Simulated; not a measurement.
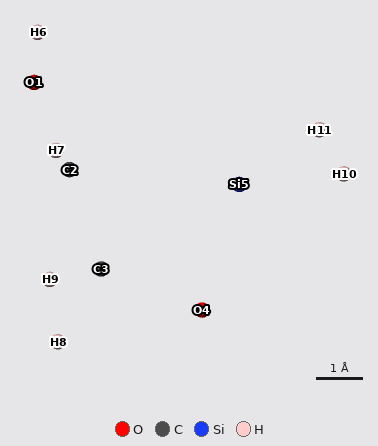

Figure 1. The structure (stick view, seen on its broad side; atoms are numbered from 1 in the order of the input). Sticks are drawn by distance; a stretched bond gets none, so the picture shows separate pieces.

## Single-point calculation, with input and output: C2H6O2Si

C2H6O2Si, computed with RKS B2GP-PLYP/6-31++G**.

Some settings of this run were made unusual or wrong on purpose. The geometry was changed on purpose from one at this level: PBE0-D4/def2-TZVP.

**The program's output**
```
Functional definition: B2GP-PLYP
  name "B2GP-PLYP"
  cite "Karton, Tarnopolsky, Lamère, Schatz & Martin, J. Phys. Chem. A 112, 12868 (2008) doi:10.1021/jp801805p"
  cite "Becke, Phys. Rev. A 38, 3098 (1988) doi:10.1103/PhysRevA.38.3098"
  cite "Lee, Yang & Parr, Phys. Rev. B 37, 785 (1988) doi:10.1103/PhysRevB.37.785"
  parameter a = 0.65
  parameter c = 0.36
  exchange = (1 - a)*b88_x + a*exact_x
  correlation = (1 - c)*lyp_c + c*(mp2_os + mp2_ss)
1194 factors; integrals over basis functions are off by at most 4.4e-4 eV
mean field evaluation 1: about -14044.9559 eV, gradient 9.7e1 eV
mean field evaluation 2: about -14044.9879 eV, gradient 9.7e1 eV
mean field evaluation 4: about -14061.0717 eV, gradient 5.4e1 eV
mean field evaluation 8: about -14077.1109 eV, gradient 3.6e1 eV
mean field evaluation 16: about -14082.2558 eV, gradient 5.6e-1 eV
mean field evaluation 32: about -14082.2224 eV, gradient 1.1e0 eV
mean field evaluation 64: about -14055.4740 eV, gradient 6.9e1 eV
mean field evaluation 96: about -14082.3273 eV, gradient 2.3e-1 eV
mean field -14082.32806384 eV, -517.5160110013 hartree, gradient 2.7e-6 eV, S^2 0.000000; 6 other end points of the search recorded, 0 dependent functions left out; unrestricted orbitals would lower it
9 core orbitals not correlated: weight in the atoms' cores, before any rotation towards them, 1.000 or more for the frozen orbitals, at most 0.000 for the correlated occupied ones
reference -14082.32829119 eV, -517.5160193562 hartree; 15, 15 occupied and 111, 111 virtual orbitals, 1194 factors
second order -29.31408722 eV of doubles, -0.00000000 eV of singles
Total energy: -14092.88136259 eV, -517.9038375770 hartree
```

The run was set up as follows.

**Input**
```yaml
crystal:
  periodic: [false, false, false]
  atoms:
    - {symbol: O, position_ang: [-2.887162, 1.849845, 0.075578]}
    - {symbol: C, position_ang: [-0.522291, 1.181209, 0.942746]}
    - {symbol: C, position_ang: [-0.269491, -1.421685, 1.322830]}
    - {symbol: O, position_ang: [1.323361, -2.749802, 0.118338]}
    - {symbol: Si, position_ang: [1.668639, -0.209434, -1.771695]}
    - {symbol: H, position_ang: [-2.623906, 3.153887, -0.397743]}
    - {symbol: H, position_ang: [0.371125, 2.570789, 1.331462]}
    - {symbol: H, position_ang: [0.928848, -1.399222, 3.325886]}
    - {symbol: H, position_ang: [-1.709852, -1.973116, 2.041107]}
    - {symbol: H, position_ang: [4.049130, 0.224145, -3.299398]}
    - {symbol: H, position_ang: [0.451082, -1.273586, -4.376225]}
basis:
  gaussian: {orbitals: "6-31++G**"}
hamiltonian: {xc: {name: B2GP-PLYP}}
```

Command:
```bash
dft run in.yaml --threads 4 --pin off --events-out ev --progress --plain --max-ram 10444MiB
```

**Outcome**

| quantity | value |
| --- | --- |
| outcome | converged |
| total energy | −14092.8814 eV |
| mean-field energy | −14082.3283 eV |
| SCF solution under orbital rotations | stable within restricted orbitals |
| hardware | 4 threads of Arm Neoverse V1, 23 GiB of memory available, shared host |
| wall time | 9 s (CPU time 32 s) |
| peak memory | 0.35 GiB |

**Diagnosis**

The input was spoiled on purpose: the coordinates are scaled as if typed in the wrong unit. The program still converged; that alone doesn't make its numbers results for the intended system.
